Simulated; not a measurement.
## Run report: Ni3Ge, single-point calculation

Ni3Ge (Pm-3m, 4 atoms in the cell), computed with DFT PBE, scalar-relativistic, plane waves, PAW, no spin polarisation.

The structure derives from a Materials Project entry. It belongs to a series of runs on one base structure; here: states by energy: transport at constant relaxation time.

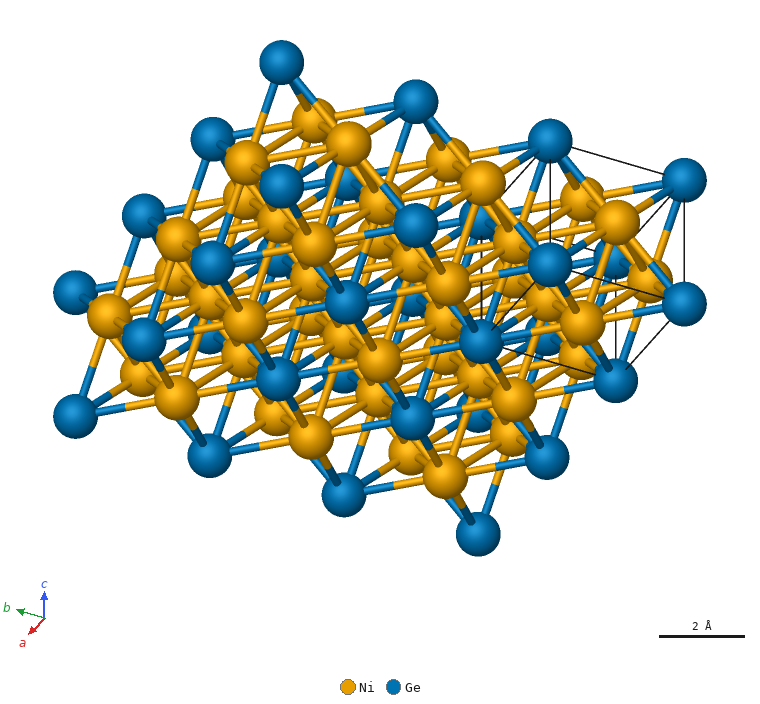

The structure (ball-and-stick view of the cell of the calculation, repeated 3 × 3 × 1, seen at an oblique angle).

Results in brief:

| quantity | value |
| --- | --- |
| outcome | converged |
| space group (tolerance 0.01 Å) | Pm-3m (221) |
| electrons treated | 68 |
| free energy | −21815.3668 eV |
| Fermi energy | 17.872 eV |
| gap on the k-point mesh | none (metallic) |
| hardware | 2 threads of AMD EPYC (Zen 3), 189 GiB of memory available, shared host |
| wall time | 4 min (CPU time 7.9 min) |
| peak memory | 0.92 GiB |

Notes:

Results for this metal are sensitive to the k-point mesh. The run has no spin polarisation, so a magnetic state may lie lower.

Input file:
```yaml
crystal:
  lattice:
    - [3.58043266, 0.0, 0.0]
    - [0.0, 3.58043266, 0.0]
    - [0.0, 0.0, 3.58043266]
  atoms:
    - { symbol: Ni, position: [0.5, 0.0, 0.5] }
    - { symbol: Ni, position: [0.0, 0.5, 0.5] }
    - { symbol: Ni, position: [0.5, 0.5, 0.0] }
    - { symbol: Ge, position: [0.0, 0.0, 0.0] }
basis:
  ecutwfc: 420
kpoints:
  mp_grid: { grid: [12, 12, 12] }
hamiltonian:
  xc: pbe
scf:
  occupations: { method: fermi_dirac, width: 0.15 }
output:
  eigenvalues: true
  states_by_energy: {}
checkpoint:
  read: start.run
  write: ck
  compress: false
  write_wavefunctions: false
  write_every: 100000
```

Command:
```bash
dft run input.yaml --threads 2 --pin off --max-ram 7168MiB --backend cpu --events-out ev --progress --plain --runs-dir out
```

Output:
```
Warning: checkpoint.read: basis.xc_grid differs: saved 2, current 1 (points along each axis for each point of the dense box; where the key is left out runs that use forces, runs that use the stress, dielectric runs by a finite field, finite-displacement phonons, runs of phonons.displacement_patterns under a GGA or a meta-GGA, phonons by method: dfpt, dielectric runs by the response, runs on support functions, runs on PAW files under a meta-GGA or a hybrid on one, runs at kind: all_electron or under a hybrid on a GGA, runs under a text's formulas of a gradient, and runs on PAW files that evaluate rPW86 or Becke's exchange or LYP's correlation can take a finer level, which can go by the root key accuracy; a number is taken as typed: the saved number, typed, holds this deck to the state's level, where the deck is accepted there); the SCF iterates at this deck's level from the saved density; a trajectory continued from that state goes on on another energy surface; basis.xc_grid: 2, typed and accepted, keeps it on the saved one
Engine: dft, x86_64-unknown-linux-gnu
Pseudopotentials: kind: paw
Pseudopotential: Ni, paw, valence charge 18, recommended cutoff 420 eV (normal), Ni.paw
Pseudopotential: Ge, paw, valence charge 14, recommended cutoff 420 eV (normal), Ge.paw
Functional definition: PBE
  parameter kappa = 0.804
  parameter beta = 0.06672455060314922
  exchange = pbe_x(kappa = kappa, mu = beta*pi^2/3)
  correlation = pbe_c(beta = beta)
Crystal: 4 atoms, lattice volume = 45.899 Å³
Basis set: ecut = 420 eV, 895 PW (Γ)
Bands: 41, of which v1, the nominal top of the filled ones, is band 34 counted from 1 (33 counted from 0)
Symmetry: 48 space group operations
Space group: Pm-3m (ITA 221), of the structure as read, at distance tolerance 3.6e-5 Å
k-points: 84 of 1728
Non-local potential: Ni, projectors of the file, l = 0: 3, l = 1: 2, l = 2: 3, l = 3: 1
Non-local potential: Ge, projectors of the file, l = 0: 2, l = 1: 2, l = 2: 3, l = 3: 1
PAW form: soft (Blöchl's): semilocal exchange-correlation on the pseudo side does not see the compensation charge
PAW one-centre angular grid: Ni, 590 points (default); XC on 64 Gauss nodes
PAW one-centre angular grid: Ge, 590 points (default); XC on 64 Gauss nodes
Initial density: read from a saved state, or passed on in memory by an earlier SCF of this step, an earlier step, the calling program or the single point that the run made first
Initial wavefunctions: pseudopotential atomic-orbital guess
Functional: x = pbe(κ = 0.804, μ = 0.2195149727645171), c = pbe(β = 0.06672455060314922)
iter 1 solved again at ethr=2.37e-8 eV; its pass at ethr=3.10e-3 eV (dr2=1.61e-5 eV) is discarded
SCF iter   1: F=—  HF=-21815.366808 eV  |F-HF|=—  |Δ(HF+E_count)|=         —  Δρ=4.05e-7  dr2=2.99e-11  ethr=2.37e-8  ⟨swp⟩=3.1  Hψ=21109  notcnv=0
eigensolver tolerance schedule: the retry pair's looser diagonalisation over-reported the residual by 537400.70 of it (diagonalisation noise at an unbounded share of the residual, at the tolerance the schedule requests for it); recorded, not acted on — ethr = c·dr2/N_el stays at c = 1.0e-1
preconditioner: auto → Kerker (q_TF=auto, 2.913 Å⁻¹)  [metal: Δε(μ)=0.064 eV  Ē_g=12.997 eV  σ=0.150 eV  W_gap=0.11  n_scr=18 (ndim 8)  ℏωp=36.4 eV  f_vac=0.000  D(μ)=2.26/eV (n_scr^D=18)]
iter 2 did not close the SCF: its close was put off for the readings that it lacked (scf_convergence_deferred on its scf_iter line)
SCF iter   2: F=-21815.366808 eV  HF=-21815.366808 eV  |F-HF|=5.09e-11  |Δ(HF+E_count)|=   5.65e-9  Δρ=4.20e-7  dr2=5.50e-11  ethr=1.00e-12  ⟨swp⟩=3.2  Hψ=8677  notcnv=0
iter 3 did not close the SCF: its close was put off for the readings that it lacked (scf_convergence_deferred on its scf_iter line)
SCF iter   3: F=-21815.366808 eV  HF=-21815.366808 eV  |F-HF|=2.91e-11  |Δ(HF+E_count)|=  3.64e-12  Δρ=2.43e-7  dr2=2.09e-11  ethr=1.00e-12  ⟨swp⟩=1.0  Hψ=3444  notcnv=0
iter 4 did not close the SCF: its close was put off for the readings that it lacked (scf_convergence_deferred on its scf_iter line)
SCF iter   4: F=-21815.366808 eV  HF=-21815.366808 eV  |F-HF|=7.28e-12  |Δ(HF+E_count)|=  3.64e-12  Δρ=9.94e-8  dr2=2.05e-12  ethr=1.00e-12  ⟨swp⟩=1.0  Hψ=3444  notcnv=0
iter 5 did not close the SCF: its close was put off for the readings that it lacked (scf_convergence_deferred on its scf_iter line)
SCF iter   5: F=-21815.366808 eV  HF=-21815.366808 eV  |F-HF|=0.00e0  |Δ(HF+E_count)|=  7.28e-12  Δρ=6.01e-8  dr2=8.10e-13  ethr=1.00e-12  ⟨swp⟩=1.0  Hψ=3444  notcnv=0
SCF iter   6: F=-21815.366808 eV  HF=-21815.366808 eV  |F-HF|=1.09e-11  |Δ(HF+E_count)|=    0.00e0  Δρ=3.19e-8  dr2=2.36e-13  ethr=1.00e-12  ⟨swp⟩=1.0  Hψ=7259  notcnv=0
SCF 1 converged in 6 iterations: F = -21815.366808 eV  dr2 = 2.36e-13
  greatest PAW one-centre occupation: 1.001 electrons in one spin orbital (limit 2), on the Ni atom at site 2 (counted from 0), in its partial waves of l = 1
```

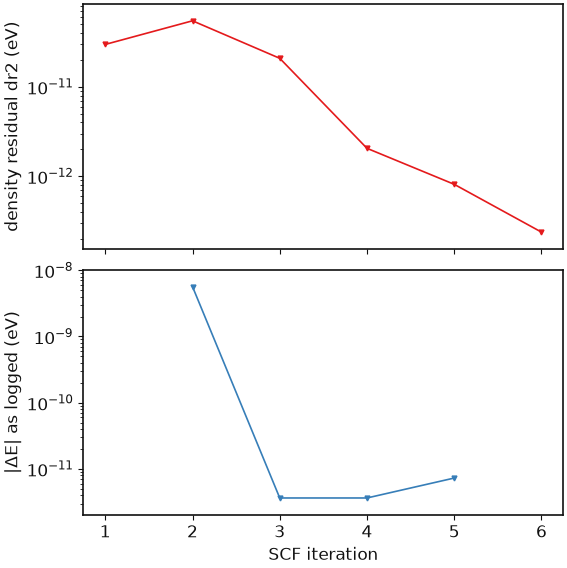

Convergence of the self-consistent field: density residual dr2 and size of the energy change against the SCF iteration. The residual falls almost steadily, with no more than small rises.

```
NSCF: frozen V_eff on 8 k-points
SCF converged after 6 iterations
Free energy (F): -21815.366808 eV
Harris-Foulkes:  -21815.366808 eV  (|F-HF|=1.09e-11)
Internal energy: -21815.180474 eV  (E = F + TS)
E sigma→0 (E₀):  -21815.273641 eV
Entropy (-TS):   -0.186334 eV (-46.583 meV/atom)
Fermi energy:    17.871665 eV
--- Per-component energies (eV) ---
  E_band       = -890.382118
  E_kinetic    = 964.599778
  E_local      = -12414.788092  (includes V_loc(G=0)·N_el)
  E_nonlocal   = 2333.734867
  E_hartree    = 5262.655100
  E_xc         = -331.349234
  E_vxc        = -394.708579  (∫ρ·V_xc dr)
  E_paw        = -6917.755959  (= ΣΔE_a)
  E_vpaw       = -1904.531952  (= ΣTr[D̂ρ^β])
  E_aug_tail   = 0.001721  (compensation charges beyond the density's cutoff)
  E_ewald      = -10712.278655
  E_smearing   = -0.186334  (= −TS)
  E_closure    = 0.000000  (closes the sum)
  Σ components = -21815.366808   (vs F -21815.366808, Δ=0.00e0)
--- Band table (eV; the first three rows and the last of 84) ---
  k-point 0: bands = ["-85.2690", "-85.2420", "-85.2420", "-45.7340", "-45.7340", "-45.7340", "-45.6903", "-45.6903", "-45.6903", "-45.5544", "-45.5544", "-45.5544", "-6.8674", "-6.8674", "-6.8551", "-6.8551", "-6.8551", "5.5409", "13.1108", "14.1651", "14.1651", "14.5625", "14.5625", "14.5625", "16.3946", "16.3946", "16.3946", "16.8492", "16.8492", "16.8492", "17.1956", "17.1956", "17.4919", "17.7904", "17.7904", "17.7904", "21.3556", "24.3857", "24.3857", "27.9882", "27.9882"]
  k-point 1: bands = ["-85.2686", "-85.2424", "-85.2420", "-45.7330", "-45.7330", "-45.7326", "-45.6906", "-45.6906", "-45.6904", "-45.5559", "-45.5551", "-45.5551", "-6.8671", "-6.8659", "-6.8551", "-6.8551", "-6.8550", "5.6168", "13.1168", "14.0223", "14.2171", "14.5490", "14.5490", "14.5810", "16.1715", "16.1715", "16.3733", "16.5731", "17.0077", "17.0077", "17.1956", "17.2038", "17.4606", "17.7905", "17.9364", "17.9364", "21.6095", "24.3864", "24.6672", "27.7423", "27.8146"]
  k-point 2: bands = ["-85.2674", "-85.2436", "-85.2420", "-45.7301", "-45.7301", "-45.7288", "-45.6916", "-45.6916", "-45.6906", "-45.5603", "-45.5570", "-45.5570", "-6.8665", "-6.8618", "-6.8552", "-6.8552", "-6.8548", "5.8408", "12.9696", "13.7205", "14.3677", "14.5028", "14.5028", "14.6340", "15.8999", "15.8999", "16.1785", "16.3127", "17.0472", "17.0472", "17.1307", "17.1914", "17.3713", "17.7907", "18.4245", "18.4245", "21.9878", "24.3887", "25.4897", "27.1536", "27.1536"]
  k-point 83: bands = ["-85.2509", "-85.2509", "-85.2509", "-45.7542", "-45.7542", "-45.7542", "-45.6858", "-45.6472", "-45.6472", "-45.6472", "-45.5278", "-45.5278", "-6.8662", "-6.8662", "-6.8662", "-6.8341", "-6.8341", "8.9808", "13.8562", "13.8562", "13.8562", "14.0957", "14.0957", "14.0957", "15.7154", "15.7154", "15.7154", "16.4899", "16.4899", "16.4899", "16.6693", "16.6693", "17.2851", "17.5724", "17.5724", "17.5724", "18.3338", "21.7634", "21.7634", "21.7634", "34.5387"]
```
